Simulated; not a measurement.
# F vacancy in LiNbF₆: how the atoms around it move

An F vacancy in LiNbF₆, a crystal with space group R3̄: neutral, in a supercell of 63 atoms whose total spin moment was set to 1 μB. The atoms were relaxed with PBEsol.

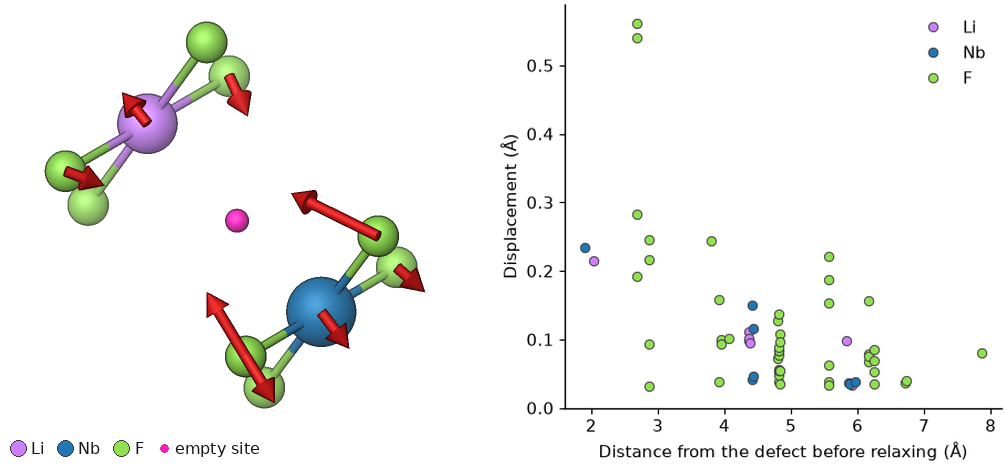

Left: the surroundings of the defect before relaxing, with arrows 3 times as long as the displacements. Right: how far each atom moves.

The nearest neighbours of the empty site are one Nb and one Li. Their distance from it grows from 1.97 to 2.19 Å on average. Two F from farther out come as near as that, 2.19–2.21 Å away. The largest displacement is 0.56 Å; beyond 5.6 Å, half the shortest distance between a defect and its periodic image, no atom moves by more than 0.23 Å.

Cost of the run (relaxation of atoms, PBEsol, spin-polarised, Li8Nb8F47, 63 atoms, k-mesh 1×1×1, cutoff 420 eV): 13 min of wall time on 4 threads of Arm Neoverse V1, shared host.
